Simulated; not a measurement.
# The cluster Hg2O+ (doublet): a spread of methods and bases

Aim: run the cluster Hg2O+ (doublet) under a spread of inputs, and see what each costs and gives.

Method: the settings change from run to run; program: unnamed code, Gaussian basis.

1 further run of the same task is left out (set aside as unsound or not needed). Runs told in other sessions of the task aren't counted.

### 1 The geometry

The structure was relaxed beforehand with PBE0-D4 in a triple-zeta def2 set. Hg takes a core potential in def2 sets; no spin-orbit term is included.

3 atoms, charge 1, spin multiplicity 2.

Atoms are counted from 1 here; the program's logs count them from 0.

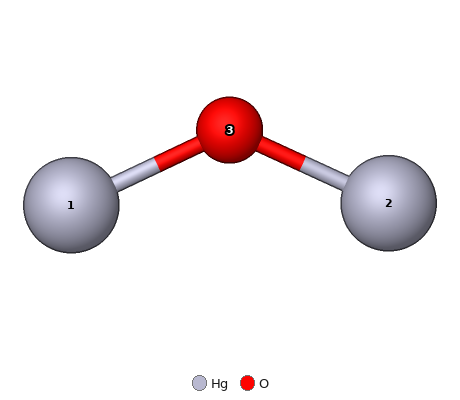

The structure; mercury light grey, oxygen red; atoms are numbered from 1 in the order of the file.

Coordinates:

| atom | x (Å) | y (Å) | z (Å) |
| --- | --- | --- | --- |
| Hg1 | 0.4253 | 1.3160 | -1.2625 |
| Hg2 | -0.5093 | -0.8488 | 1.5895 |
| O3 | 0.0841 | -0.4671 | -0.3270 |

### 2 wB97X/def2-mTZVP

Options: coordinates scaled by 1.05.

File in.yaml:

```yaml
crystal:
  periodic: [false, false, false]
  atoms:
    - {symbol: Hg, position_ang: [0.446528, 1.381782, -1.325661]}
    - {symbol: Hg, position_ang: [-0.534800, -0.891280, 1.668984]}
    - {symbol: O, position_ang: [0.088272, -0.490491, -0.343334]}
basis:
  gaussian: {orbitals: def2-mTZVP}
total_charge: 1
magnetization: {spin_polarized: true, initial_magnetization: 1}
hamiltonian: {xc: {name: wB97X}}
scf: {omitted_lower_state_checks: [starts]}
```

Command:

```sh
> dft run in.yaml --threads 4 --pin off --events-out ev --progress --plain --max-ram 3916MiB
```

What it wrote:

```text
Functional definition: wB97X
  name "wB97X"
  cite "Chai & Head-Gordon, J. Chem. Phys. 128, 084106 (2008) doi:10.1063/1.2834918"
  cite "Becke, J. Chem. Phys. 107, 8554 (1997) doi:10.1063/1.475007"
  parameter omega = 0.3/bohr
  parameter cx = 0.157706
  parameter cx1 = 0.726479
  parameter cx2 = 1.04760
  parameter cx3 = -5.70635
  parameter cx4 = 13.2794
  parameter css1 = -4.33879
  parameter css2 = 18.2308
  parameter css3 = -31.7430
  parameter css4 = 17.2901
  parameter cos1 = 2.37031
  parameter cos2 = -11.3995
  parameter cos3 = 6.58405
  parameter cos4 = -3.78132
  # The coefficients of nought are those of the uniform gas.
  exchange = spin_sum(e_x_unif_sr(omega)*poly(b97_u_x, 1 - cx, cx1, cx2, cx3, cx4)) + cx*exact_x_sr(omega)
      + exact_x_lr(omega)
  correlation = spin_sum(e_c_pw_same_spin*poly(b97_u_same, 1, css1, css2, css3, css4))
      + integral(e_c_pw_opposite_spin*poly(b97_u_opposite, 1, cos1, cos2, cos3, cos4))
these checks for a lower state are left out or cut short: starts
1020 factors; integrals over basis functions are off by at most 5.5e-4 eV
244 factors; integrals over basis functions are off by at most 4.9e-5 eV
mean field evaluation 1: about -10359.9482 eV, gradient 9.0e1 eV
mean field evaluation 2: about -10187.7299 eV, gradient 1.4e2 eV
mean field evaluation 4: about -10390.1848 eV, gradient 1.3e1 eV
mean field evaluation 8: about -10391.2527 eV, gradient 8.0e-1 eV
mean field evaluation 16: about -10391.2734 eV, gradient 1.2e-1 eV
mean field evaluation 32: about -10391.2751 eV, gradient 5.4e-5 eV
mean field -10391.27507354 eV, -381.8723154934 hartree, gradient 1.6e-5 eV, S^2 0.786839; 0 other end points of the search recorded, 0 dependent functions left out
reference -10391.27504804 eV, -381.8723145561 hartree; 24, 23 occupied and 72, 73 virtual orbitals, 1020 factors
Total energy: -10391.27504804 eV, -381.8723145561 hartree
Checks for a lower state left out: starts
```

Wall time 11 s (4 threads of Arm Neoverse V2, shared host).

⟨S²⟩ 0.787.

### 3 revPBE/def2-TZVP

This run has charge +2, multiplicity 1, D3(BJ) dispersion, the search for lower states set to full.

File in.yaml:

```yaml
crystal:
  periodic: [false, false, false]
  atoms:
    - {symbol: Hg, position_ang: [0.425265, 1.315983, -1.262534]}
    - {symbol: Hg, position_ang: [-0.509333, -0.848838, 1.589509]}
    - {symbol: O, position_ang: [0.084068, -0.467134, -0.326984]}
basis:
  gaussian: {orbitals: def2-TZVP}
total_charge: 2
hamiltonian: {xc: {name: revPBE}, dispersion: d3bj}
scf: {lower_state_search: full}
output: {forces: true}
```

The command is unchanged.

What it wrote:

```text
Functional definition: revPBE
  name "revPBE"
  cite "Zhang & Yang, Phys. Rev. Lett. 80, 890 (1998) doi:10.1103/PhysRevLett.80.890"
  cite "Perdew, Burke & Ernzerhof, Phys. Rev. Lett. 77, 3865 (1996) doi:10.1103/PhysRevLett.77.3865"
  parameter kappa = 1.245
  parameter beta = 0.06672455060314922
  exchange = pbe_x(kappa = kappa, mu = beta*pi^2/3)
  correlation = pbe_c(beta = beta)
931 factors; their error is unknown
mean field evaluation 1: about -10304.9043 eV, gradient 2.1e2 eV
mean field evaluation 2: about -9956.6974 eV, gradient 2.6e2 eV
mean field evaluation 4: about -10293.0412 eV, gradient 2.3e2 eV
mean field evaluation 8: about -10325.2533 eV, gradient 1.8e2 eV
mean field evaluation 16: about -10381.1469 eV, gradient 9.6e-2 eV
mean field evaluation 32: about -10377.9814 eV, gradient 3.8e1 eV
mean field evaluation 64: about -10352.7522 eV, gradient 1.0e2 eV
mean field evaluation 96: about -10381.1469 eV, gradient 1.9e-2 eV
mean field -10381.14693134 eV, -381.5001131327 hartree, gradient 1.3e-5 eV, S^2 0.000000; 7 other end points of the search recorded, 0 dependent functions left out
the calculation of the forces begins
reference -10381.14699476 eV, -381.5001154632 hartree; 23, 23 occupied and 94, 94 virtual orbitals, 931 factors
Total energy: -10381.28524405 eV, -381.5051960308 hartree
Atom 0 at     0.425265     1.315983    -1.262534 Å, force     0.003395     0.147565     0.004508 eV/Å
Atom 1 at    -0.509333    -0.848838     1.589509 Å, force    -0.039200     0.049431     0.134548 eV/Å
Atom 2 at     0.084068    -0.467134    -0.326984 Å, force     0.035805    -0.196996    -0.139055 eV/Å
Dipole moment:    -0.049594     0.275595     0.192896 e Å
```

Run time: 3.7 s. Hardware: 4 threads of Arm Neoverse V2, shared host.

Largest force 0.244 eV/Å.

### 4 PBEsol/def2-mTZVPP

Set apart from the defaults: coordinates scaled by 0.92, a point charge of 1.00 e beside it, D3(BJ) dispersion, the search for lower states set to full.

File in.yaml:

```yaml
crystal:
  periodic: [false, false, false]
  atoms:
    - {symbol: Hg, position_ang: [0.391244, 1.210704, -1.161532]}
    - {symbol: Hg, position_ang: [-0.468587, -0.780931, 1.462348]}
    - {symbol: O, position_ang: [0.077343, -0.429764, -0.300826]}
basis:
  gaussian: {orbitals: def2-mTZVPP, point_charges: [{charge: 1.00, position_ang: [3.659, -0.086, 0.346]}]}
total_charge: 1
magnetization: {spin_polarized: true, initial_magnetization: 1}
hamiltonian: {xc: {name: PBEsol}, dispersion: d3bj}
scf: {lower_state_search: full}
```

The command is unchanged.

What it wrote:

```text
Functional definition: PBEsol
  name "PBEsol"
  cite "Perdew et al., Phys. Rev. Lett. 100, 136406 (2008) doi:10.1103/PhysRevLett.100.136406"
  cite "Perdew, Burke & Ernzerhof, Phys. Rev. Lett. 77, 3865 (1996) doi:10.1103/PhysRevLett.77.3865"
  parent pbesol
  exchange = pbesol_x
  correlation = pbesol_c
875 factors; their error is unknown
mean field evaluation 1: about -10329.8153 eV, gradient 1.1e2 eV
mean field evaluation 2: about -10063.0210 eV, gradient 1.7e2 eV
mean field evaluation 4: about -10356.6436 eV, gradient 5.2e1 eV
mean field evaluation 8: about -10371.0248 eV, gradient 2.3e0 eV
mean field evaluation 16: about -10371.0499 eV, gradient 6.4e-4 eV
mean field evaluation 32: about -10369.7871 eV, gradient 3.4e0 eV
mean field evaluation 64: about -10370.0354 eV, gradient 1.6e1 eV
mean field evaluation 96: about -10371.0499 eV, gradient 6.9e-5 eV
mean field -10371.04993710 eV, -381.1290554384 hartree, gradient 2.6e-5 eV, S^2 0.752253; 6 other end points of the search recorded, 0 dependent functions left out
reference -10371.04999035 eV, -381.1290573953 hartree; 24, 23 occupied and 72, 73 virtual orbitals, 875 factors
Total energy: -10371.08218889 eV, -381.1302406697 hartree
```

Run time: 3.3 s. Hardware: 4 threads of Arm Neoverse V2, shared host.

⟨S²⟩ 0.752.

### 5 rPW86-PBE/def2-mTZVPP

This run has charge +2, multiplicity 1, a grid of angular degree 23, D3(BJ) with three-body dispersion.

File in.yaml:

```yaml
crystal:
  periodic: [false, false, false]
  atoms:
    - {symbol: Hg, position_ang: [0.425265, 1.315983, -1.262534]}
    - {symbol: Hg, position_ang: [-0.509333, -0.848838, 1.589509]}
    - {symbol: O, position_ang: [0.084068, -0.467134, -0.326984]}
basis:
  gaussian: {orbitals: def2-mTZVPP, final_grid: {core_spheres: 8, valence_spheres: 7, degree: 23}}
total_charge: 2
hamiltonian: {xc: {name: rPW86-PBE}, dispersion: d3bjatm}
scf: {omitted_lower_state_checks: [starts]}
output: {forces: true}
```

Same command.

What it wrote:

```text
Functional definition: rPW86-PBE
  name "rPW86-PBE"
  cite "Murray, Lee & Langreth, J. Chem. Theory Comput. 5, 2754 (2009) doi:10.1021/ct900365q"
  cite "Perdew, Burke & Ernzerhof, Phys. Rev. Lett. 77, 3865 (1996) doi:10.1103/PhysRevLett.77.3865"
  parent pbe
  exchange = rpw86_x
  correlation = pbe_c
these checks for a lower state are left out or cut short: starts
875 factors; their error is unknown
mean field evaluation 1: about -10316.3283 eV, gradient 2.0e2 eV
mean field evaluation 2: about -10008.6861 eV, gradient 1.7e2 eV
mean field evaluation 4: about -10172.5413 eV, gradient 3.5e2 eV
mean field evaluation 8: about -10391.4928 eV, gradient 3.2e0 eV
mean field evaluation 16: about -10391.5358 eV, gradient 9.3e-6 eV
mean field -10391.53577066 eV, -381.8818959358 hartree, gradient 9.3e-6 eV, S^2 0.000000; 0 other end points of the search recorded, 0 dependent functions left out
the calculation of the forces begins
reference -10391.53588640 eV, -381.8819001891 hartree; 23, 23 occupied and 73, 73 virtual orbitals, 875 factors
Total energy: -10391.59960509 eV, -381.8842418080 hartree
Atom 0 at     0.425265     1.315983    -1.262534 Å, force     0.074963     0.534311    -0.190375 eV/Å
Atom 1 at    -0.509333    -0.848838     1.589509 Å, force    -0.166959    -0.025432     0.547945 eV/Å
Atom 2 at     0.084068    -0.467134    -0.326984 Å, force     0.091996    -0.508879    -0.357570 eV/Å
Dipole moment:    -0.047195     0.262259     0.183564 e Å
Checks for a lower state left out: starts
```

It took 0.85 s on 4 threads of Arm Neoverse V2, shared host.

Largest force 0.629 eV/Å.

### 6 The runs in one table

| level | charge | multiplicity | geometry | functions | energy (eV) | time |
| --- | --- | --- | --- | --- | --- | --- |
| wB97X/def2-mTZVP | 1 | 2 | scaled | 96 | -10391.275 | 11 s |
| revPBE/def2-TZVP | 2 | 1 | relaxed | 117 | -10381.285 | 3.7 s |
| PBEsol/def2-mTZVPP | 1 | 2 | scaled, point charge | 96 | -10371.082 | 3.3 s |
| rPW86-PBE/def2-mTZVPP | 2 | 1 | relaxed | 96 | -10391.600 | 0.85 s |

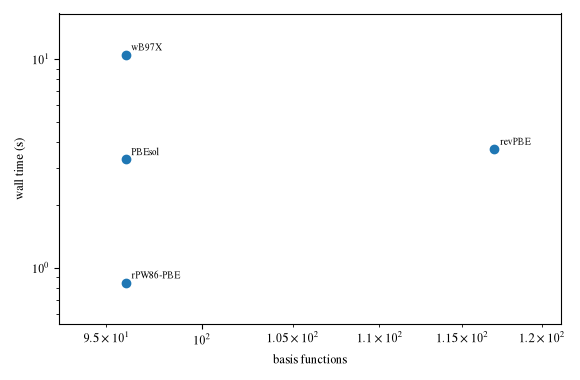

Wall time against the number of basis functions (shared host).

### 7 Summary of results

| quantity | value |
| --- | --- |
| runs | 4 |
| quickest | rPW86-PBE/def2-mTZVPP, 0.85 s |
| slowest | wB97X/def2-mTZVP, 11 s |

**Reading.** The runs differ in state or geometry as well as level, so their energies can't be set against each other. Run time spans a factor of 12, from rPW86-PBE/def2-mTZVPP to wB97X/def2-mTZVP. The jobs differ in tasks and options as well as level.
